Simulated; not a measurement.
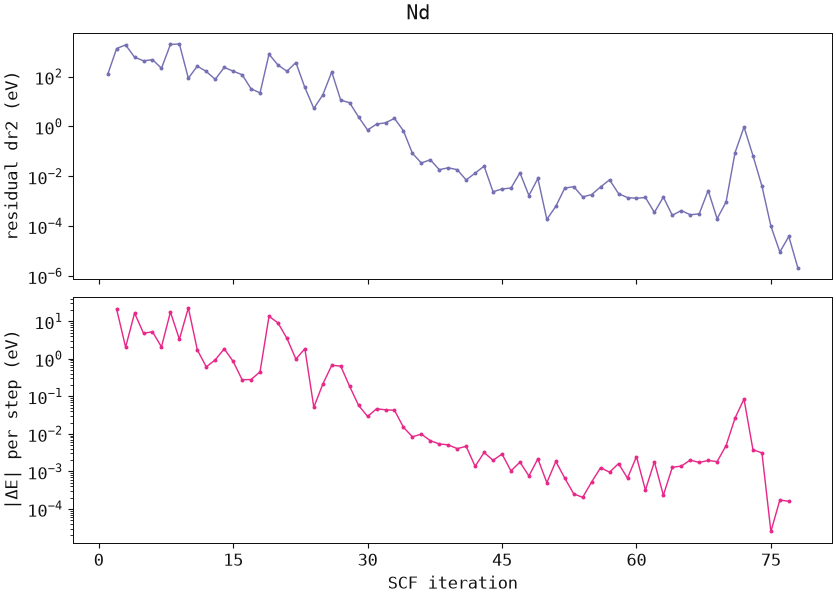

The plot shows the SCF iterations of a calculation: density residual dr2, step-to-step change of the Harris–Foulkes energy. Energy differences below 3 × 10⁻⁶ eV aren't drawn. dr2 is the charge part; the magnetisation has a residual of its own.

The run: Nd (P6_3/mmc, 4 atoms in the cell), by DFT, PBE, PAW, plane waves, scalar-relativistic; cutoff 420 eV, 8×8×2 k-mesh, Fermi–Dirac smearing of 0.05 eV, collinear spins.
Setting under test: whole orbital fillings typed (Nd1 3 up 0 down, Nd2 3 up 0 down, Nd3 3 up 0 down, Nd4 3 up 0 down), symmetry off, no search for lower states.

Question: Did the calculation converge?

Answer: It was still iterating, at step 78, when the time limit ended it. The residual spikes early on, up to about 2 × 10³ at step 9. It then goes from 120 at the first step to 2.2 × 10⁻⁶ at the last. After iteration 69 the program gave up density mixing and went on by direct minimisation of the free energy. The program keeps the magnetisation out of the quasi-Newton mixer until iteration 18 and then restarts the mixer with it. From the first spectrum the program read the system as a metal and chose the Kerker preconditioner.

Run time: the run behind this (4 atoms in its input) was stopped at its time limit after 15 min of wall time on 2 threads of Arm Neoverse V2, with a peak memory of 1.7 GiB. Command: `dft run input.yaml --threads 2 --pin off --max-ram 5120MiB --backend cpu --events-out ev --progress --plain --runs-dir out`. The host was shared, so the time is rough. The program was a development build.
